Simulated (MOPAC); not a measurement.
# COF2 (carbonyl fluoride) at PM6-D3H4X

We compute a structure relaxation of COF2 (carbonyl fluoride). 

The calculation is run with MOPAC 23.2.5.

12 further runs of the same task are left out: 12 set aside as unsound or not needed.

**What was measured.**

NIST CCCBDB quotes, for the gas: dipole moment 0.95 D.

The runs below are set against these values where they give the same quantity.

### 1 Starting point

The species is COF2 (4 atoms), meant as a singlet with charge 0. As SMILES, `O=C(F)F`. All atoms were displaced at random from a relaxed shape. The run starts from this shape.

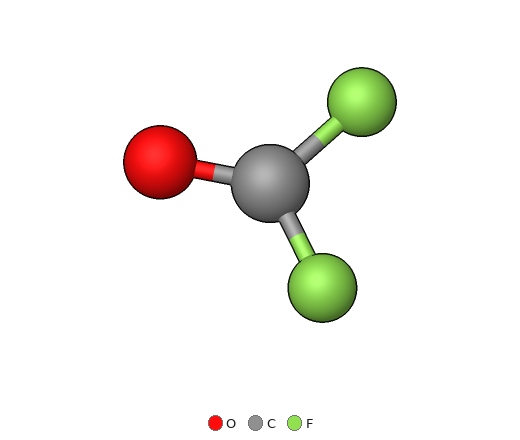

Viewed from a chosen angle; oxygen red, carbon grey, fluorine green.

### 2 A structure relaxation at PM6-D3H4X

Contents of cf2o.mop:

```
PM6-D3H4X GRADIENTS CYCLES=300 MULLIK DISP GNORM=0.01 AUX(PRECISION=6) T=10M THREADS=1
CF2O, PM6-D3H4X

O     -1.242168    -0.152974     0.138576
C     -0.081690    -0.002538    -0.006234
F      0.868317    -0.841246     0.412176
F      0.484412     0.988496    -0.591874
```

The run is started by

```console
$ mopac cf2o.mop
```

cf2o.out:

```text
MOPAC v23.2.5
PM6-D3H4X CALCULATION RESULTS

 *  PM6-D3H4   - CORRECT DISPERSION AND HYDROGEN BOND TERMS USING THE D3H4 METHOD
 *  THREADS=1  - MULTI-THREADING NOT USED
 *  CYCLES=    - DO A MAXIMUM OF 300 STEPS
 *  GNORM      - EXIT WHEN GRADIENT NORM DROPS BELOW 0.010
 *  AUX        - OUTPUT AUXILIARY INFORMATION
 *  GRADIENTS  - ALL GRADIENTS TO BE PRINTED
 *  DISP       - PRINT DISPERSION AND HYDROGEN BOND ENERGIES
 *  MULLIK     - THE MULLIKEN ANALYSIS TO BE PERFORMED
PM6-D3H4X GRADIENTS CYCLES=300 MULLIK DISP GNORM=0.01 AUX(PRECISION=6) T=10M THREADS=1
 CF2O, PM6-D3H4X

   ATOM   CHEMICAL          X               Y               Z
  NUMBER   SYMBOL      (ANGSTROMS)     (ANGSTROMS)     (ANGSTROMS)

     1       O         -1.24216800  *  -0.15297400  *   0.13857600  *
     2       C         -0.08169000  *  -0.00253800  *  -0.00623400  *
     3       F          0.86831700  *  -0.84124600  *   0.41217600  *
     4       F          0.48441200  *   0.98849600  *  -0.59187400  *

          CARTESIAN COORDINATES

    NO.       ATOM           X           Y           Z

     1         O         -1.2422     -0.1530      0.1386
     2         C         -0.0817     -0.0025     -0.0062
     3         F          0.8683     -0.8412      0.4122
     4         F          0.4844      0.9885     -0.5919

           Empirical Formula: C O F2  =     4 atoms

      MOLECULAR POINT GROUP   :   Cs

      RHF CALCULATION, NO. OF DOUBLY OCCUPIED LEVELS = 12

          Geometry optimization using EF

          DIAGONAL MATRIX USED AS START HESSIAN

 CYCLE:     1 TIME:   0.008 TIME LEFT: 10.00M  GRAD.:    55.481 HEAT: -138.9634
 CYCLE:     2 TIME:   0.000 TIME LEFT: 10.00M  GRAD.:    22.283 HEAT: -139.5369
 CYCLE:     3 TIME:   0.000 TIME LEFT: 10.00M  GRAD.:    23.027 HEAT: -139.6174
 CYCLE:     4 TIME:   0.008 TIME LEFT: 10.00M  GRAD.:     8.160 HEAT: -139.6754
 CYCLE:     5 TIME:   0.000 TIME LEFT: 10.00M  GRAD.:     2.287 HEAT: -139.6890
 CYCLE:     6 TIME:   0.000 TIME LEFT: 10.00M  GRAD.:     2.656 HEAT: -139.6906
 CYCLE:     7 TIME:   0.000 TIME LEFT: 10.00M  GRAD.:     0.615 HEAT: -139.6926
 CYCLE:     8 TIME:   0.000 TIME LEFT: 10.00M  GRAD.:     0.193 HEAT: -139.6927
 CYCLE:     9 TIME:   0.000 TIME LEFT: 10.00M  GRAD.:     0.056 HEAT: -139.6927
 CYCLE:    10 TIME:   0.000 TIME LEFT: 10.00M  GRAD.:     0.038 HEAT: -139.6927
 CYCLE:    11 TIME:   0.000 TIME LEFT: 10.00M  GRAD.:     0.027 HEAT: -139.6927
 CYCLE:    12 TIME:   0.008 TIME LEFT: 10.00M  GRAD.:     0.026 HEAT: -139.6927
 CYCLE:    13 TIME:   0.000 TIME LEFT: 10.00M  GRAD.:     0.027 HEAT: -139.6927
 CYCLE:    14 TIME:   0.000 TIME LEFT: 10.00M  GRAD.:     0.030 HEAT: -139.6927
 CYCLE:    15 TIME:   0.000 TIME LEFT: 10.00M  GRAD.:     0.026 HEAT: -139.6927
 CYCLE:    16 TIME:   0.000 TIME LEFT: 10.00M  GRAD.:     0.026 HEAT: -139.6927
 CYCLE:    17 TIME:   0.000 TIME LEFT: 10.00M  GRAD.:     0.026 HEAT: -139.6927
 CYCLE:    18 TIME:   0.000 TIME LEFT: 10.00M  GRAD.:     0.026 HEAT: -139.6927
 CYCLE:    19 TIME:   0.000 TIME LEFT: 10.00M  GRAD.:     0.026 HEAT: -139.6927
 CYCLE:    20 TIME:   0.008 TIME LEFT: 10.00M  GRAD.:     0.027 HEAT: -139.6927

 HEAT OF FORMATION IS ESSENTIALLY STATIONARY

 -------------------------------------------------------------------------------
 PM6-D3H4X GRADIENTS CYCLES=300 MULLIK DISP GNORM=0.01 AUX(PRECISION=6) T=10M THREADS=1
 CF2O, PM6-D3H4X

     GEOMETRY OPTIMISED USING EIGENVECTOR FOLLOWING (EF).
     SCF FIELD WAS ACHIEVED

                              PM6-D3H4X CALCULATION

          FINAL HEAT OF FORMATION =       -139.69271 KCAL/MOL =    -584.47431 KJ/MOL

          TOTAL ENERGY            =     -31277.78179 KCAL/MOL = ELECTRONIC ENERGY + CORE-CORE REPULSION
          ENERGY OF ATOMS         =      31138.09221 KCAL/MOL
                              SUM =       -139.68958 KCAL/MOL
          DISPERSION ENERGY       =         -0.00313 KCAL/MOL
                              SUM =       -139.69271 KCAL/MOL = FINAL HEAT OF FORMATION

          TOTAL ENERGY            =      -1356.33299 EV
          ELECTRONIC ENERGY       =      -2829.87855 EV
          CORE-CORE REPULSION     =       1473.54556 EV
          COSMO AREA              =         76.39 SQUARE ANGSTROMS
          COSMO VOLUME            =         57.65 CUBIC ANGSTROMS

          GRADIENT NORM           =          0.02736          =       0.01368 PER ATOM
          IONIZATION POTENTIAL    =         12.951436 EV
          HOMO LUMO ENERGIES (EV) =        -12.951 -0.563
          NO. OF FILLED LEVELS    =         12
          MOLECULAR WEIGHT        =         66.0072         POINT GROUP:  C2v

          MOLECULAR DIMENSIONS (Angstroms)

            Atom       Atom       Distance
            F     4    O     1     2.22573
            F     3    O     1     1.86194
            C     2    O     1     0.00013

          SCF CALCULATIONS        =         24

          WALL-CLOCK TIME         =      0.039 SECONDS
          COMPUTATION TIME        =      0.037 SECONDS

       FINAL  POINT  AND  DERIVATIVES

   PARAMETER     ATOM    TYPE            VALUE        GRADIENT
      1          1  O    CARTESIAN X    -1.247336     -0.001799  KCAL/ANGSTROM
      2          1  O    CARTESIAN Y    -0.162956     -0.011747  KCAL/ANGSTROM
      3          1  O    CARTESIAN Z     0.144612     -0.014839  KCAL/ANGSTROM
      4          2  C    CARTESIAN X    -0.085470     -0.000428  KCAL/ANGSTROM
      5          2  C    CARTESIAN Y    -0.014574      0.001833  KCAL/ANGSTROM
      6          2  C    CARTESIAN Z     0.000161      0.004996  KCAL/ANGSTROM
      7          3  F    CARTESIAN X     0.859268      0.004649  KCAL/ANGSTROM
      8          3  F    CARTESIAN Y    -0.831117      0.001368  KCAL/ANGSTROM
      9          3  F    CARTESIAN Z     0.407183     -0.005274  KCAL/ANGSTROM
     10          4  F    CARTESIAN X     0.501209     -0.002423  KCAL/ANGSTROM
     11          4  F    CARTESIAN Y     0.997098      0.008546  KCAL/ANGSTROM
     12          4  F    CARTESIAN Z    -0.597505      0.015118  KCAL/ANGSTROM

   ATOM   CHEMICAL          X               Y               Z
  NUMBER   SYMBOL      (ANGSTROMS)     (ANGSTROMS)     (ANGSTROMS)

     1       O         -1.24733647  *  -0.16295631  *   0.14461210  *
     2       C         -0.08547011  *  -0.01457388  *   0.00016096  *
     3       F          0.85926849  *  -0.83111747  *   0.40718301  *
     4       F          0.50120917  *   0.99709800  *  -0.59750499  *

                             CARTESIAN COORDINATES

   1    O       -1.247336471    -0.162956306     0.144612104
   2    C       -0.085470114    -0.014573875     0.000160961
   3    F        0.859268491    -0.831117468     0.407183009
   4    F        0.501209166     0.997098004    -0.597504990

           Empirical Formula: C O F2  =     4 atoms

      MOLECULAR POINT GROUP   :   C2v

                  EIGENVALUES
 -43.59060 -43.48534 -34.21544 -24.40139 -20.24216 -19.46042 -18.76790 -17.46225
 -16.97773 -16.23277 -15.04097 -12.95144  -0.56266   0.32782   2.29777   3.24909

              NET ATOMIC CHARGES AND DIPOLE CONTRIBUTIONS

  ATOM NO.   TYPE          CHARGE      No. of ELECS.   s-Pop       p-Pop
    1          O          -0.354352        6.3544     1.84560     4.50875
    2          C           0.672055        3.3279     1.11195     2.21599
    3          F          -0.158883        7.1589     1.96986     5.18902
    4          F          -0.158820        7.1588     1.96986     5.18896
 DIPOLE           X         Y         Z       TOTAL
 POINT-CHG.     0.809     0.104    -0.101     0.822
 HYBRID         0.050     0.006    -0.006     0.051
 SUM            0.859     0.110    -0.107     0.873

          ATOMIC ORBITAL ELECTRON POPULATIONS

     Atom    s        px        py        pz
    1  O   1.84560   1.25823   1.71781   1.53272
    2  C   1.11195   0.78489   0.74497   0.68613
    3  F   1.96986   1.61872   1.68927   1.88104
    4  F   1.96986   1.84082   1.54474   1.80339

           MULLIKEN POPULATION ANALYSIS

        MULLIKEN POPULATIONS AND CHARGES

      NO.  ATOM   POPULATION      CHARGE
        1    O     6.384252     -0.384252
        2    C     3.277097      0.722903
        3    F     7.169356     -0.169356
        4    F     7.169295     -0.169295

 *                    *
 * JOB ENDED NORMALLY *
 *                    *

 TOTAL JOB TIME:             0.04 SECONDS

 == MOPAC DONE ==
```

Wall time 0.06 s (1 thread of Arm Neoverse N1, shared host).

The path in brief:

| step | energy from the first frame kept (eV) | largest force (eV/Å) |
| --- | --- | --- |
| 0 | 0.0000 | 1.6735 |
| 1 | -0.0249 | 0.7590 |
| 2 | -0.0284 | 0.7644 |
| 3 | -0.0309 | 0.2243 |
| 4 | -0.0315 | 0.0559 |
| 5 | -0.0315 | 0.0733 |
| 6 | -0.0316 | 0.0219 |
| 7 | -0.0316 | 0.0054 |
| 8 | -0.0316 | 0.0016 |
| 9 | -0.0316 | 0.0011 |
| 10 | -0.0316 | 0.0009 |
| 11 | -0.0316 | 0.0009 |
| 12 | -0.0316 | 0.0008 |
| 13 | -0.0316 | 0.0010 |
| 14 | -0.0316 | 0.0008 |
| 15 | -0.0316 | 0.0009 |
| 16 | -0.0316 | 0.0009 |
| 17 | -0.0316 | 0.0008 |
| 18 | -0.0316 | 0.0009 |
| 19 | -0.0316 | 0.0008 |

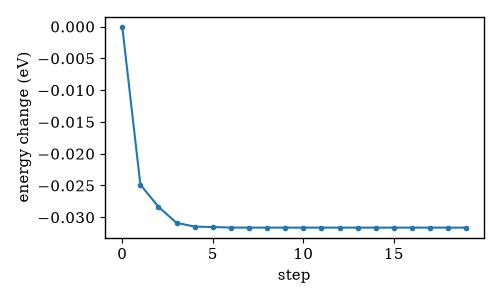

Energy along the run.

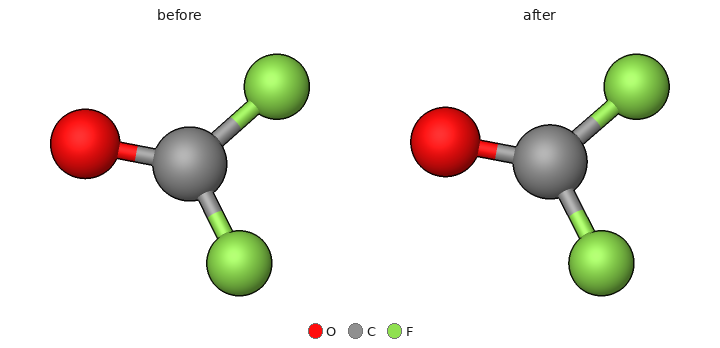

Before and after, at one scale.

After the run. Bond lengths: O1–C2 1.180 Å, C2–F3 1.313 Å, C2–F4 1.313 Å. Angles: O1–C2–F3 126.3°, O1–C2–F4 126.3°, F3–C2–F4 107.4°.

### 3 Summary of results

Level: PM6-D3H4X.

| quantity | value |
| --- | --- |
| total energy at the end | -49.84432 Eh |
| dipole moment | 0.87 D |
| HOMO energy | -12.95 eV |
| LUMO energy | -0.56 eV |
| HOMO–LUMO gap | 12.39 eV |
| dispersion energy | -0.01 kJ/mol |
| heat of formation | -139.7 kcal/mol |

What this shows: At the final geometry: Bond lengths: O1–C2 1.180 Å, C2–F3 1.313 Å, C2–F4 1.313 Å. Angles: O1–C2–F3 126.3°, O1–C2–F4 126.3°, F3–C2–F4 107.4°. The optimisation took 19 steps and changed the energy by -0.032 eV. Experiment gives 0.95 D for the dipole moment (NIST CCCBDB), so the computed value is 0.08 D (8 %) too low.
